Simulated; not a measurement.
**PS2 (doublet): PBE0, B3LYP over a scan of the distance S1–P2, cc-pVDZ**

How well do these functionals follow the top wave-function level for PS2 (doublet) over a scan of the distance S1–P2?

Computed with an electronic-structure code, Gaussian basis. Level: cc-pVDZ, all electrons in the functionals.

Plan: PBE0, B3LYP, at 1.528 Å; 1.681 Å; 1.911 Å; 2.066 Å; 2.294 Å; 2.632 Å; 3.112 Å; 3.474 Å; 4.117 Å; 5.270 Å; 6.428 Å.

40 further runs of the same task are left out: 4 for a known fault of the program, 30 that didn't finish, 6 set aside as unsound or not needed.

**1. The system**

The geometry derives from a PBE0/def2-TZVP stationary point (not a proven minimum). One bond is set to the value named and the two fragments are kept rigid.

3 atoms, charge 0, spin multiplicity 2.

Atoms are counted from 1 here; the program's logs count them from 0.

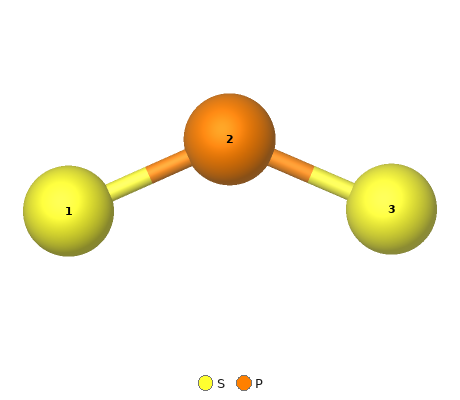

The geometry (sulfur yellow, phosphorus orange); atoms are numbered from 1 in the order of the file.

No dispersion term is added. B3LYP takes the VWN-RPA correlation.

The geometry shown and the zero of energy belong to the point 1.911 Å. The yardstick, UCCSDT(Q), and other wave-function levels (R restricted, U unrestricted, valence and pair active spaces) come from earlier runs.

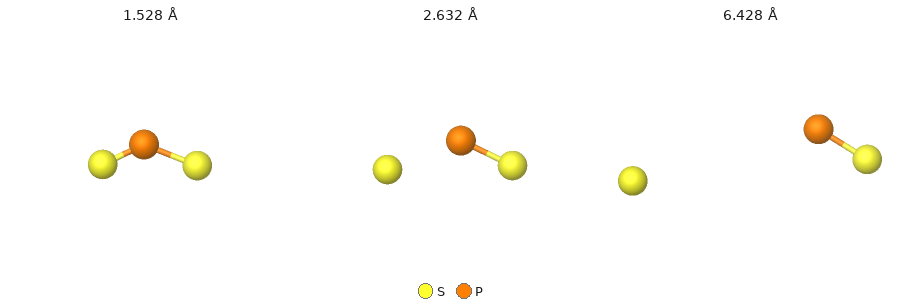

Three points of the scan; sticks are drawn by distance.

**2. PBE0, 1.528 Å**

in.yaml

```yaml
crystal:
  periodic: [false, false, false]
  atoms:
    - {symbol: S, position_ang: [0.000000, -0.147964, 1.517701]}
    - {symbol: P, position_ang: [0.000000, 0.465746, 0.118364]}
    - {symbol: S, position_ang: [0.000000, -0.301932, -1.632038]}
basis:
  gaussian: {orbitals: cc-pVDZ}
magnetization: {spin_polarized: true, initial_magnetization: 1}
hamiltonian: {xc: {name: PBE0}}
output: {orbitals: {seedname: orbitals}}
```

Command:

```sh
dft run in.yaml --threads 1 --pin off --events-out ev --progress --plain --max-ram 2393MiB
```

The log of the run, cut to the lines that bear on the results:

```text
Functional definition: PBE0
  name "PBE0"
  cite "Adamo & Barone, J. Chem. Phys. 110, 6158 (1999) doi:10.1063/1.478522"
  cite "Perdew, Burke & Ernzerhof, Phys. Rev. Lett. 77, 3865 (1996) doi:10.1103/PhysRevLett.77.3865"
  parent pbe
[...]
576 factors; integrals over basis functions are off by at most 9.8e-4 eV
[...]
mean field -30943.48555643 eV, -1137.1521199511 hartree, gradient 7.2e-5 eV, S^2 0.755226; 0 other end points of the search recorded, 0 dependent functions left out
reference -30943.48557548 eV, -1137.1521206510 hartree; 24, 23 occupied and 30, 31 virtual orbitals, 576 factors
Total energy: -30943.48557548 eV, -1137.1521206510 hartree
```

Run time: 2.9 s. Hardware: 1 thread of Arm Neoverse V1, shared host.

From the report: ⟨S²⟩ of the determinant 0.755 (pure doublet: 0.75).

Orbitals, density, ELF and potential are computed afterwards from the orbital file.

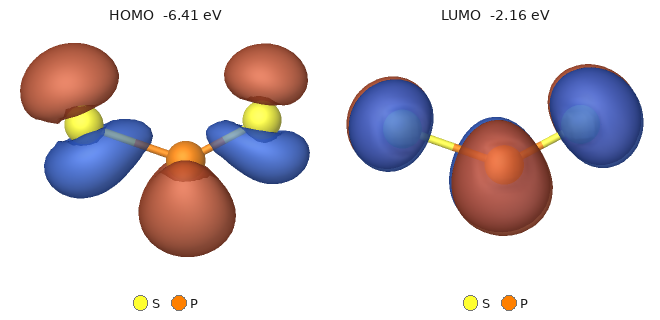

PBE0/cc-pVDZ orbitals (alpha spin) near the gap, drawn at the value that encloses 70 % of each; the two colours are the two signs.

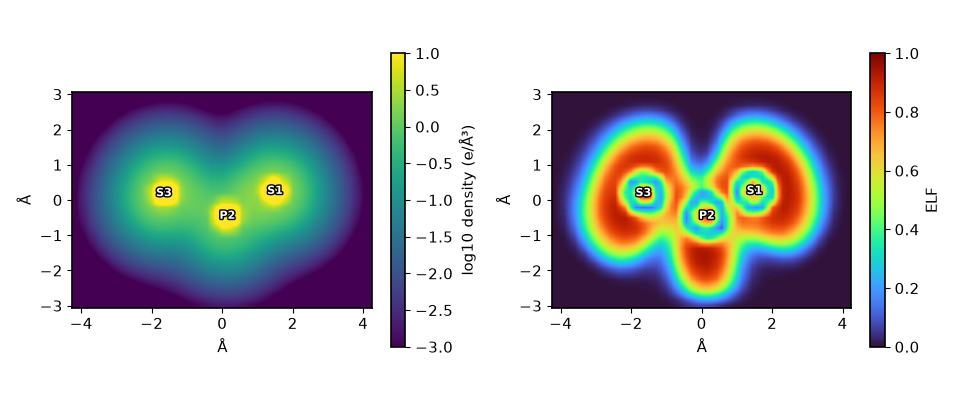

Density (left) and ELF (right) in a plane through or near 3 of the atoms.

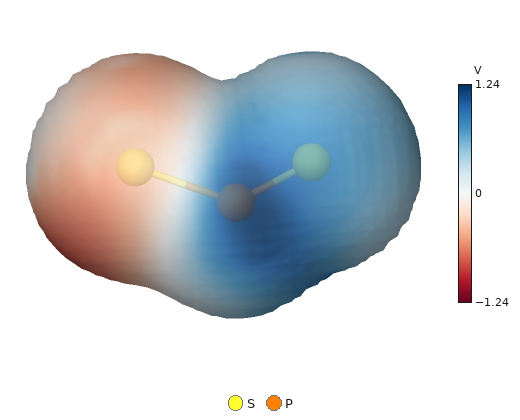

Electrostatic potential on the surface of density 0.002 e/bohr³; red is low, blue high. It runs from -0.76 V near S3 to 1.24 V near P2.

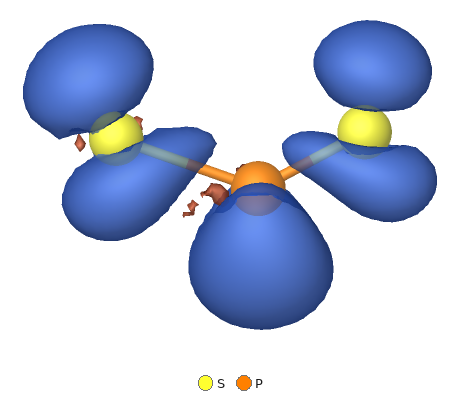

Spin density at ±0.02 e/Å³ (alpha excess blue, beta excess red).

**3. PBE0, 1.681 Å**

in.yaml

```yaml
crystal:
  periodic: [false, false, false]
  atoms:
    - {symbol: S, position_ang: [0.000000, -0.188697, 1.610577]}
    - {symbol: P, position_ang: [0.000000, 0.486465, 0.071123]}
    - {symbol: S, position_ang: [0.000000, -0.281213, -1.679279]}
basis:
  gaussian: {orbitals: cc-pVDZ}
magnetization: {spin_polarized: true, initial_magnetization: 1}
hamiltonian: {xc: {name: PBE0}}
output: {orbitals: {seedname: orbitals}}
```

The command is unchanged.

The log of the run, cut to the lines that bear on the results:

```text
Functional definition: PBE0
  name "PBE0"
  cite "Adamo & Barone, J. Chem. Phys. 110, 6158 (1999) doi:10.1063/1.478522"
  cite "Perdew, Burke & Ernzerhof, Phys. Rev. Lett. 77, 3865 (1996) doi:10.1103/PhysRevLett.77.3865"
  parent pbe
[...]
576 factors; integrals over basis functions are off by at most 1.0e-3 eV
[...]
mean field -30947.03428365 eV, -1137.2825332708 hartree, gradient 5.3e-5 eV, S^2 0.755486; 0 other end points of the search recorded, 0 dependent functions left out
reference -30947.03430282 eV, -1137.2825339754 hartree; 24, 23 occupied and 30, 31 virtual orbitals, 576 factors
Total energy: -30947.03430282 eV, -1137.2825339754 hartree
```

It took 3 s on 1 thread of Arm Neoverse V1, shared host.

From the report: ⟨S²⟩ of the determinant 0.755 (pure doublet: 0.75).

**4. PBE0, 1.911 Å**

in.yaml

```yaml
crystal:
  periodic: [false, false, false]
  atoms:
    - {symbol: S, position_ang: [0.000000, -0.250020, 1.750402]}
    - {symbol: P, position_ang: [0.000000, 0.517658, 0.000000]}
    - {symbol: S, position_ang: [0.000000, -0.250020, -1.750402]}
basis:
  gaussian: {orbitals: cc-pVDZ}
magnetization: {spin_polarized: true, initial_magnetization: 1}
hamiltonian: {xc: {name: PBE0}}
output: {forces: true, orbitals: {seedname: orbitals}}
```

Launched as before.

The log of the run:

```text
Functional definition: PBE0
  name "PBE0"
  cite "Adamo & Barone, J. Chem. Phys. 110, 6158 (1999) doi:10.1063/1.478522"
  cite "Perdew, Burke & Ernzerhof, Phys. Rev. Lett. 77, 3865 (1996) doi:10.1103/PhysRevLett.77.3865"
  parent pbe
  parameter a = 0.25
  parameter kappa = 0.804
  parameter beta = 0.06672455060314922
  exchange = (1 - a)*pbe_x(kappa = kappa, mu = beta*pi^2/3) + a*exact_x
  correlation = pbe_c(beta = beta)
580 factors; integrals over basis functions are off by at most 7.7e-4 eV
mean field evaluation 1: about -30947.6186 eV, gradient 1.1e1 eV
mean field evaluation 2: about -30946.5193 eV, gradient 1.7e1 eV
mean field evaluation 4: about -30948.3358 eV, gradient 3.6e-1 eV
mean field evaluation 8: about -30948.4883 eV, gradient 3.5e-2 eV
mean field evaluation 16: about -30948.4884 eV, gradient 4.7e-5 eV
mean field -30948.48835167 eV, -1137.3359692849 hartree, gradient 4.9e-5 eV, S^2 0.756430; 1 other end points of the search recorded, 0 dependent functions left out
the calculation of the forces begins
reference -30948.48837110 eV, -1137.3359699990 hartree; 24, 23 occupied and 30, 31 virtual orbitals, 580 factors
Total energy: -30948.48837110 eV, -1137.3359699990 hartree
Atom 0 at     0.000000    -0.250020     1.750402 Å, force    -0.000000    -0.350991     0.743655 eV/Å
Atom 1 at     0.000000     0.517658     0.000000 Å, force    -0.000000     0.701982     0.000000 eV/Å
Atom 2 at     0.000000    -0.250020    -1.750402 Å, force     0.000000    -0.350991    -0.743655 eV/Å
Dipole moment:     0.000000     0.092086    -0.000000 e Å
```

Run time: 3.3 s. Hardware: 1 thread of Arm Neoverse V1, shared host.

From the report: ⟨S²⟩ of the determinant 0.756 (pure doublet: 0.75).

**5. PBE0, 2.066 Å**

in.yaml

```yaml
crystal:
  periodic: [false, false, false]
  atoms:
    - {symbol: S, position_ang: [0.000000, -0.291194, 1.844282]}
    - {symbol: P, position_ang: [0.000000, 0.538601, -0.047753]}
    - {symbol: S, position_ang: [0.000000, -0.229077, -1.798155]}
basis:
  gaussian: {orbitals: cc-pVDZ}
magnetization: {spin_polarized: true, initial_magnetization: 1}
hamiltonian: {xc: {name: PBE0}}
output: {forces: true, orbitals: {seedname: orbitals}}
```

Same command.

The log of the run:

```text
Functional definition: PBE0
  name "PBE0"
  cite "Adamo & Barone, J. Chem. Phys. 110, 6158 (1999) doi:10.1063/1.478522"
  cite "Perdew, Burke & Ernzerhof, Phys. Rev. Lett. 77, 3865 (1996) doi:10.1103/PhysRevLett.77.3865"
  parent pbe
  parameter a = 0.25
  parameter kappa = 0.804
  parameter beta = 0.06672455060314922
  exchange = (1 - a)*pbe_x(kappa = kappa, mu = beta*pi^2/3) + a*exact_x
  correlation = pbe_c(beta = beta)
578 factors; integrals over basis functions are off by at most 9.9e-4 eV
mean field evaluation 1: about -30947.2077 eV, gradient 1.2e1 eV
mean field evaluation 2: about -30943.1864 eV, gradient 2.8e1 eV
mean field evaluation 4: about -30948.1416 eV, gradient 2.8e0 eV
mean field evaluation 8: about -30948.3298 eV, gradient 1.1e-1 eV
mean field evaluation 16: about -30948.3302 eV, gradient 2.0e-3 eV
mean field evaluation 32: about -30948.1014 eV, gradient 1.2e0 eV
mean field -30948.33019019 eV, -1137.3301569579 hartree, gradient 2.8e-5 eV, S^2 0.758453; 5 other end points of the search recorded, 0 dependent functions left out
the calculation of the forces begins
reference -30948.33020976 eV, -1137.3301576769 hartree; 24, 23 occupied and 30, 31 virtual orbitals, 578 factors
Total energy: -30948.33020976 eV, -1137.3301576769 hartree
Atom 0 at     0.000000    -0.291194     1.844282 Å, force    -0.000000     0.837821    -2.208822 eV/Å
Atom 1 at     0.000000     0.538601    -0.047753 Å, force     0.000000    -0.521584     2.607242 eV/Å
Atom 2 at     0.000000    -0.229077    -1.798155 Å, force     0.000000    -0.316236    -0.398419 eV/Å
Dipole moment:     0.000000     0.099638    -0.109915 e Å
```

Wall time 4.7 s (1 thread of Arm Neoverse V1, shared host).

From the report: ⟨S²⟩ of the determinant 0.758 (pure doublet: 0.75).

From 1.911 Å: +0.158 eV.

**6. PBE0, 2.294 Å**

in.yaml

```yaml
crystal:
  periodic: [false, false, false]
  atoms:
    - {symbol: S, position_ang: [0.000000, -0.351893, 1.982685]}
    - {symbol: P, position_ang: [0.000000, 0.569476, -0.118152]}
    - {symbol: S, position_ang: [0.000000, -0.198202, -1.868554]}
basis:
  gaussian: {orbitals: cc-pVDZ}
magnetization: {spin_polarized: true, initial_magnetization: 1}
hamiltonian: {xc: {name: PBE0}}
output: {orbitals: {seedname: orbitals}}
```

Launched as before.

The log of the run, cut to the lines that bear on the results:

```text
Functional definition: PBE0
  name "PBE0"
  cite "Adamo & Barone, J. Chem. Phys. 110, 6158 (1999) doi:10.1063/1.478522"
  cite "Perdew, Burke & Ernzerhof, Phys. Rev. Lett. 77, 3865 (1996) doi:10.1103/PhysRevLett.77.3865"
  parent pbe
[...]
579 factors; integrals over basis functions are off by at most 9.2e-4 eV
[...]
mean field -30947.65471009 eV, -1137.3053335221 hartree, gradient 2.8e-5 eV, S^2 0.761985; 5 other end points of the search recorded, 0 dependent functions left out
reference -30947.65472990 eV, -1137.3053342502 hartree; 24, 23 occupied and 30, 31 virtual orbitals, 579 factors
Total energy: -30947.65472990 eV, -1137.3053342502 hartree
```

Wall time 5.5 s (1 thread of Arm Neoverse V1, shared host).

From the report: ⟨S²⟩ of the determinant 0.762 (pure doublet: 0.75).

From 1.911 Å: +0.834 eV.

**7. PBE0, 2.632 Å**

in.yaml

```yaml
crystal:
  periodic: [false, false, false]
  atoms:
    - {symbol: S, position_ang: [0.000000, -0.441878, 2.187860]}
    - {symbol: P, position_ang: [0.000000, 0.615247, -0.222516]}
    - {symbol: S, position_ang: [0.000000, -0.152431, -1.972918]}
basis:
  gaussian: {orbitals: cc-pVDZ}
magnetization: {spin_polarized: true, initial_magnetization: 1}
hamiltonian: {xc: {name: PBE0}}
output: {orbitals: {seedname: orbitals}}
```

Same command.

The log of the run, cut to the lines that bear on the results:

```text
Functional definition: PBE0
  name "PBE0"
  cite "Adamo & Barone, J. Chem. Phys. 110, 6158 (1999) doi:10.1063/1.478522"
  cite "Perdew, Burke & Ernzerhof, Phys. Rev. Lett. 77, 3865 (1996) doi:10.1103/PhysRevLett.77.3865"
  parent pbe
[...]
580 factors; integrals over basis functions are off by at most 8.5e-4 eV
[...]
mean field -30946.82769851 eV, -1137.2749414069 hartree, gradient 2.8e-6 eV, S^2 0.786589; 5 other end points of the search recorded, 0 dependent functions left out
reference -30946.82771875 eV, -1137.2749421510 hartree; 24, 23 occupied and 30, 31 virtual orbitals, 580 factors
Total energy: -30946.82771875 eV, -1137.2749421510 hartree
```

Wall time 6 s (1 thread of Arm Neoverse V1, shared host).

From the report: ⟨S²⟩ of the determinant 0.787 (pure doublet: 0.75).

From 1.911 Å: +1.661 eV.

**8. PBE0, 3.112 Å**

in.yaml

```yaml
crystal:
  periodic: [false, false, false]
  atoms:
    - {symbol: S, position_ang: [0.000000, -0.569666, 2.479234]}
    - {symbol: P, position_ang: [0.000000, 0.680247, -0.370724]}
    - {symbol: S, position_ang: [0.000000, -0.087431, -2.121126]}
basis:
  gaussian: {orbitals: cc-pVDZ}
magnetization: {spin_polarized: true, initial_magnetization: 1}
hamiltonian: {xc: {name: PBE0}}
output: {forces: true, orbitals: {seedname: orbitals}}
```

Same command.

The log of the run:

```text
Functional definition: PBE0
  name "PBE0"
  cite "Adamo & Barone, J. Chem. Phys. 110, 6158 (1999) doi:10.1063/1.478522"
  cite "Perdew, Burke & Ernzerhof, Phys. Rev. Lett. 77, 3865 (1996) doi:10.1103/PhysRevLett.77.3865"
  parent pbe
  parameter a = 0.25
  parameter kappa = 0.804
  parameter beta = 0.06672455060314922
  exchange = (1 - a)*pbe_x(kappa = kappa, mu = beta*pi^2/3) + a*exact_x
  correlation = pbe_c(beta = beta)
581 factors; integrals over basis functions are off by at most 8.8e-4 eV
mean field evaluation 1: about -30941.0968 eV, gradient 1.9e1 eV
mean field evaluation 2: about -30849.8140 eV, gradient 7.9e1 eV
mean field evaluation 4: about -30942.6378 eV, gradient 1.9e1 eV
mean field evaluation 8: about -30945.8050 eV, gradient 7.1e-1 eV
mean field evaluation 16: about -30946.0071 eV, gradient 1.7e-1 eV
mean field evaluation 32: about -30946.0106 eV, gradient 6.1e-5 eV
mean field evaluation 64: about -30946.0106 eV, gradient 2.0e-6 eV
mean field evaluation 96: about -30945.9167 eV, gradient 8.1e-1 eV
mean field evaluation 128: about -30945.5430 eV, gradient 3.6e0 eV
mean field -30946.01055934 eV, -1137.2449120964 hartree, gradient 9.3e-6 eV, S^2 1.201296; 6 other end points of the search recorded, 0 dependent functions left out
the calculation of the forces begins
reference -30946.01058062 eV, -1137.2449128783 hartree; 24, 23 occupied and 30, 31 virtual orbitals, 581 factors
Total energy: -30946.01058062 eV, -1137.2449128783 hartree
Atom 0 at     0.000000    -0.569666     2.479234 Å, force    -0.000000     0.296676    -1.155040 eV/Å
Atom 1 at     0.000000     0.680247    -0.370724 Å, force     0.000000    -0.186330     0.627430 eV/Å
Atom 2 at     0.000000    -0.087431    -2.121126 Å, force    -0.000000    -0.110346     0.527610 eV/Å
Dipole moment:    -0.000000     0.228629    -0.464111 e Å
```

Wall time 14 s (1 thread of Arm Neoverse V1, shared host).

From the report: ⟨S²⟩ of the determinant 1.201 (pure doublet: 0.75).

From 1.911 Å: +2.478 eV.

The fields below are evaluated on a grid from the run's orbitals.

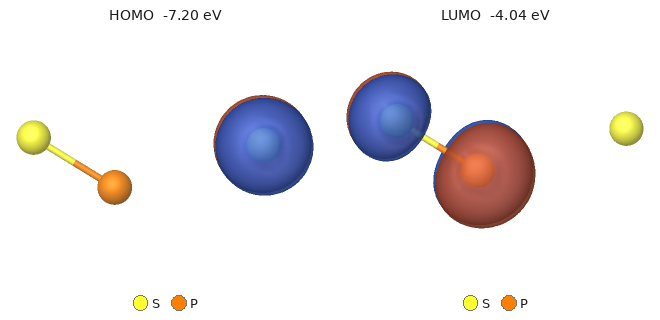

PBE0/cc-pVDZ orbitals (alpha spin) near the gap, drawn at the value that encloses 70 % of each; the two colours are the two signs.

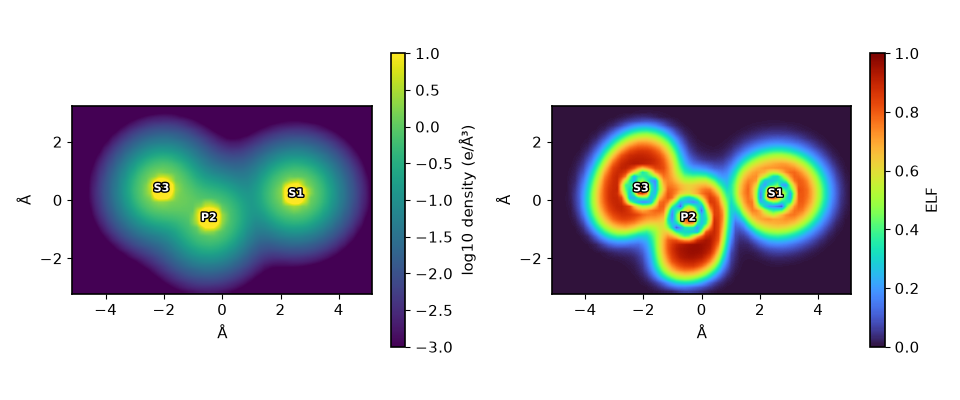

Density (left) and ELF (right) in a plane through or near 3 of the atoms.

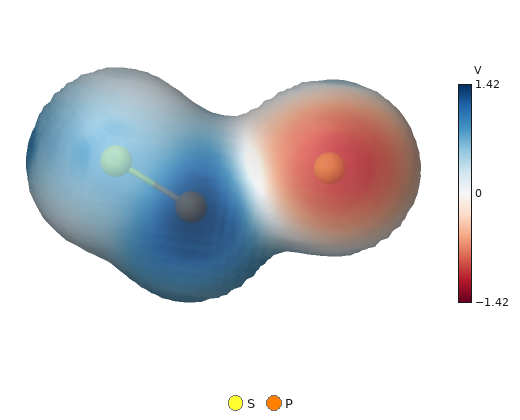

The potential that a unit positive charge feels on the 0.002 e/bohr³ surface, from -1.02 V near S1 to 1.42 V near P2.

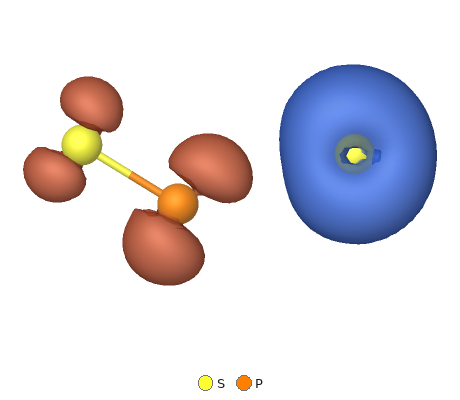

Spin density at ±0.04 e/Å³ (alpha excess blue, beta excess red).

(Continued in part 2 of 3.)
